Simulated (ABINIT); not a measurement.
# CaF2 (Fluorite): G0W0 in ABINIT against the wavefunction cutoff in GW, part 2 of 2

How does the gap of CaF2 (Fluorite) converge in the wavefunction cutoff in GW?

ABINIT 10.8.3; LDA and many-body steps on it, plane waves. Known limits of the many-body steps: not at the basis limit; coarse k mesh.

So far. Step 2 (Screening, 4×4×4 mesh, 28 bands, screening to 106.1 eV): Local fields lower ε∞ by 6 %. On a Γ-centred mesh this coarse the value itself is usually too large, while a short band sum pulls it down. Step 5 (18 Ha): The gap on the mesh goes from 6.95 eV to 10.79 eV, a correction of +3.84 eV.

### 6. Screening, 4×4×4 mesh, 28 bands, screening to 106.1 eV

This step: RPA screening on LDA, plane waves, norm-conserving pseudopotentials.

run.abi

```
acell 3*1.0 Angstrom
rprim 
  0.000000000000 2.731000000000 2.731000000000
  2.731000000000 0.000000000000 2.731000000000
  2.731000000000 2.731000000000 -0.000000000000
ntypat 2
znucl 20 9
natom 3
typat 1 2 2
xred 
  0.000000000000 0.000000000000 0.000000000000
  0.250000000000 0.250000000000 0.250000000000
  0.750000000000 0.750000000000 0.750000000000
pp_dirpath "pseudos"
pseudos "Ca.upf, F.upf"
ecut 36
ngkpt 4 4 4
nshiftk 1
shiftk 0 0 0
kptopt 1
chksymbreak 0
istwfk *1
occopt 1
irdwfk 1
optdriver 3
nband 28
ecuteps 3.9
inclvkb 2
awtr 1
symchi 1
ecutwfn 27
indata_prefix "in"
outdata_prefix "out"
tmpdata_prefix "tmp"
```

Command:

```
> OMP_NUM_THREADS=1 mpirun -n 4 abinit run.abi > log
```

Log:

```text
.Version 10.8.3 of ABINIT. v10.8.2 released Aug 2026.

 Symmetries : space group Fm -3 m (#225); Bravais cF (face-center cubic)
[... echo of the input left out ...]
== DATASET  1 ==================================================================
-   mpi_nproc: 4, omp_nthreads: 1 (-1 if OMP is not activated)

--- !DatasetInfo
iteration_state: {dtset: 1, }
dimensions: {natom: 3, nkpt: 8, mband: 28, nsppol: 1, nspinor: 1, nspden: 1, mpw: 1859, }
cutoff_energies: {ecut:  27.0, pawecutdg:  -1.0, }
[...]
--------------------------------------------------------------------------------
[... chi0 elements left out ...]
 For q-point:  0.000010 0.000020 0.000030
  dielectric constant =   2.1861
  dielectric constant without local fields =   2.3359

  Average fulfillment of the sum rule on Im[epsilon] for q-point    1 :     21.43  [%]
[... wings left out ...]
  q-point number  2        q = ( 0.250000, 0.000000, 0.000000) [r.l.u.]
--------------------------------------------------------------------------------
[... chi0 elements left out ...]
  Average fulfillment of the sum rule on Im[epsilon] for q-point    2 :     40.00  [%]

 [... 6 further q-points ...]
```

Elapsed: 4.5 s, on 4 MPI ranks of Arm Neoverse V1, shared host; peak memory 0.41 GiB.

This step gave:

* ε∞ with local fields, on this mesh, along the program's q direction: 2.186
* the same without local fields: 2.336
* plasma frequency: 28.50 eV
* plane waves in the screening matrix: 113

### 7. 27 Ha

This step: G0W0 on LDA, plane waves, norm-conserving pseudopotentials.

run.abi: that of step 6 with these lines changed.

```diff
@@ -24,8 +24,17 @@
 irdwfk 1
-optdriver 3
+optdriver 4
 nband 28
+gwcalctyp 0
+ecutsigx 27
+symsigma 1
+nkptgw 2
+kptgw 
+  0.5000000000 0.5000000000 0.0000000000
+  0.0000000000 0.0000000000 0.0000000000
+bdgw 
+  10 14
+  10 15
 ecuteps 3.9
-inclvkb 2
-awtr 1
-symchi 1
+irdscr 1
+ppmodel 1
 ecutwfn 27
```

Log:

```text
.Version 10.8.3 of ABINIT. v10.8.2 released Aug 2026.

 Symmetries : space group Fm -3 m (#225); Bravais cF (face-center cubic)
[... echo of the input left out ...]
== DATASET  1 ==================================================================
-   mpi_nproc: 4, omp_nthreads: 1 (-1 if OMP is not activated)

--- !DatasetInfo
iteration_state: {dtset: 1, }
dimensions: {natom: 3, nkpt: 8, mband: 28, nsppol: 1, nspinor: 1, nspden: 1, mpw: 1859, }
cutoff_energies: {ecut:  27.0, pawecutdg:  -1.0, }
[...]
Band     E0 <VxcDFT>   SigX SigC(E0)      Z dSigC/dE  Sig(E)    E-E0       E
[...]
14   9.815 -14.792  -7.130  -2.815   0.878  -0.139 -10.537   4.254  14.069
       15   9.815 -14.792  -7.130  -2.815   0.878  -0.139 -10.537   4.254  14.069

== END DATASET(S) ==============================================================
================================================================================

 -outvars: echo values of variables after computation  --------
           etotal      0.0000000000E+00
            nband          28
             nkpt           8
          spgroup         225
 [... the other variables as echoed above ...]

 Calculation completed.
```

The job ended after 3 s (4 MPI ranks; peak memory 0.13 GiB; 12 s of CPU time).

This step gave:

| Property | Result |
| --- | --- |
| G0W0 gap on the points computed | 10.91 eV |
| starting gap on the mesh | 6.948 eV |
| k of the valence top | 0.5, 0.5, 0 |
| k of the conduction bottom | 0, 0, 0 |
| least direct G0W0 gap on the computed points | 11.21 eV |

Against the run before, the gap moves by +0.122 eV.

### 8. Screening, 4×4×4 mesh, 28 bands, screening to 106.1 eV

This step: RPA screening on LDA, plane waves, norm-conserving pseudopotentials.

run.abi: that of step 7 with these lines changed.

```diff
@@ -24,18 +24,8 @@
 irdwfk 1
-optdriver 4
+optdriver 3
 nband 28
-gwcalctyp 0
-ecutsigx 27
-symsigma 1
-nkptgw 2
-kptgw 
-  0.5000000000 0.5000000000 0.0000000000
-  0.0000000000 0.0000000000 0.0000000000
-bdgw 
-  10 14
-  10 15
 ecuteps 3.9
-irdscr 1
-ppmodel 1
-ecutwfn 27
+inclvkb 2
+awtr 1
+symchi 1
 indata_prefix "in"
```

Log:

```text
.Version 10.8.3 of ABINIT. v10.8.2 released Aug 2026.

 Symmetries : space group Fm -3 m (#225); Bravais cF (face-center cubic)
[... echo of the input left out ...]
== DATASET  1 ==================================================================
-   mpi_nproc: 4, omp_nthreads: 1 (-1 if OMP is not activated)

--- !DatasetInfo
iteration_state: {dtset: 1, }
dimensions: {natom: 3, nkpt: 8, mband: 28, nsppol: 1, nspinor: 1, nspden: 1, mpw: 2874, }
cutoff_energies: {ecut:  36.0, pawecutdg:  -1.0, }
[...]
--------------------------------------------------------------------------------
[... chi0 elements left out ...]
 For q-point:  0.000010 0.000020 0.000030
  dielectric constant =   2.1841
  dielectric constant without local fields =   2.3339

  Average fulfillment of the sum rule on Im[epsilon] for q-point    1 :     21.43  [%]
[... wings left out ...]
  q-point number  2        q = ( 0.250000, 0.000000, 0.000000) [r.l.u.]
--------------------------------------------------------------------------------
[... chi0 elements left out ...]
  Average fulfillment of the sum rule on Im[epsilon] for q-point    2 :     40.00  [%]

 [... 6 further q-points ...]
```

The job ended after 4.6 s (4 MPI ranks; peak memory 0.46 GiB; 18 s of CPU time).

Numbers from this step:

| Item | Value |
| --- | --- |
| ε∞ with local fields, on this mesh, along the program's q direction | 2.184 |
| the same without local fields | 2.334 |
| plasma frequency | 28.50 eV |
| plane waves in the screening matrix | 113 |

### 9. 36 Ha

This step: G0W0 on LDA, plane waves, norm-conserving pseudopotentials.

run.abi: that of step 8 with these lines changed.

```diff
@@ -24,8 +24,17 @@
 irdwfk 1
-optdriver 3
+optdriver 4
 nband 28
+gwcalctyp 0
+ecutsigx 36
+symsigma 1
+nkptgw 2
+kptgw 
+  0.5000000000 0.5000000000 0.0000000000
+  0.0000000000 0.0000000000 0.0000000000
+bdgw 
+  10 14
+  10 15
 ecuteps 3.9
-inclvkb 2
-awtr 1
-symchi 1
+irdscr 1
+ppmodel 1
 indata_prefix "in"
```

Log:

```text
.Version 10.8.3 of ABINIT. v10.8.2 released Aug 2026.

 Symmetries : space group Fm -3 m (#225); Bravais cF (face-center cubic)
[... echo of the input left out ...]
== DATASET  1 ==================================================================
-   mpi_nproc: 4, omp_nthreads: 1 (-1 if OMP is not activated)

--- !DatasetInfo
iteration_state: {dtset: 1, }
dimensions: {natom: 3, nkpt: 8, mband: 28, nsppol: 1, nspinor: 1, nspden: 1, mpw: 2874, }
cutoff_energies: {ecut:  36.0, pawecutdg:  -1.0, }
[...]
Band     E0 <VxcDFT>   SigX SigC(E0)      Z dSigC/dE  Sig(E)    E-E0       E
[...]
14   9.815 -14.791  -7.132  -2.815   0.878  -0.139 -10.539   4.252  14.067
       15   9.815 -14.791  -7.132  -2.815   0.878  -0.139 -10.539   4.252  14.067

== END DATASET(S) ==============================================================
================================================================================

 -outvars: echo values of variables after computation  --------
           etotal      0.0000000000E+00
            nband          28
             nkpt           8
          spgroup         225
 [... the other variables as echoed above ...]

 Calculation completed.
```

It took 3.3 s on 4 MPI ranks; peak memory 0.55 GiB.

This step gave:

- G0W0 gap on the points computed: 10.94 eV
- starting gap on the mesh: 6.948 eV
- k of the valence top: 0.5, 0.5, 0
- k of the conduction bottom: 0, 0, 0
- least direct G0W0 gap on the computed points: 11.24 eV

Against the run before, the gap moves by +0.027 eV.

### 10. Side by side

Times are wall times on 4 MPI ranks of Arm Neoverse V1, shared host, good to a factor of about two. A run's time includes the screening step that it read.

| run | mesh | bands | screening cutoff (eV) | DFT gap (eV) | gap on the mesh (eV) | direct (eV) | ε∞ used | time |
| --- | --- | --- | --- | --- | --- | --- | --- | --- |
| 10.8 Ha | 4×4×4 | 28 | 106.1 | 6.948 | 10.538 | 10.791 | 2.32 | 5.8 s |
| 18 Ha | 4×4×4 | 28 | 106.1 | 6.948 | 10.789 | 11.097 | 2.21 | 7.1 s |
| 27 Ha | 4×4×4 | 28 | 106.1 | 6.948 | 10.911 | 11.209 | 2.19 | 7.5 s |
| 36 Ha | 4×4×4 | 28 | 106.1 | 6.948 | 10.938 | 11.238 | 2.18 | 7.9 s |

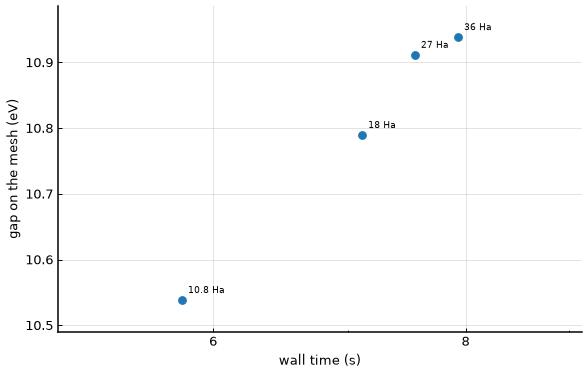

Result against wall time.

### 11. What came out

- 10.8 Ha: 10.538 eV
- 18 Ha: 10.789 eV
- 27 Ha: 10.911 eV
- 36 Ha: 10.938 eV
- known limits: not at the basis limit; coarse k mesh

The setting moved: wavefunction cutoff in GW. From 10.8 Ha to 36 Ha the gap moves by +0.40 eV. The last step still moves it by +0.027 eV. Bands and screening cutoff are coupled, so a series along one setting does not show full convergence. The exchange cutoff follows the wavefunction cutoff here. Bands and cutoff are finite, so the gap is not at the basis limit. The miss can reach some tenths of an eV and take either sign; the mesh is an error of its own. In the G0W0 runs levels were corrected at 2 k points alone, so a gap called «on the mesh» is the least over those, and an edge elsewhere would be missed. The 4×4×4 mesh is coarse for this cell, which bears on the long-range parts of exchange and screening.

[Paths, hosts, dates, memory and timing lines, banners, echoed tables and standing remarks are left out of the program output.]

[Logs are printed without paths, hosts, clocks, repeated set-up lines and the standing remarks that a program may print on its own settings, such as how far it seeks lower states.]

[Runs of the session that timed out or met a known fault of the program may be left out.]

[Hosts, paths, dates, database ids (printed as entryN), source tags and the programs' standing remarks are cut or masked in the printed files.]

[G0W0 gaps are taken among the corrected bands and points alone; a level outside them can change the order at an edge.]

[Where the unnamed code stands beside ABINIT at settings called matched, ABINIT's density can come from a denser mesh and the files from another edition; pairs whose starting gaps differed by over 0.03 eV were left out, so agreement reads better than it is.]
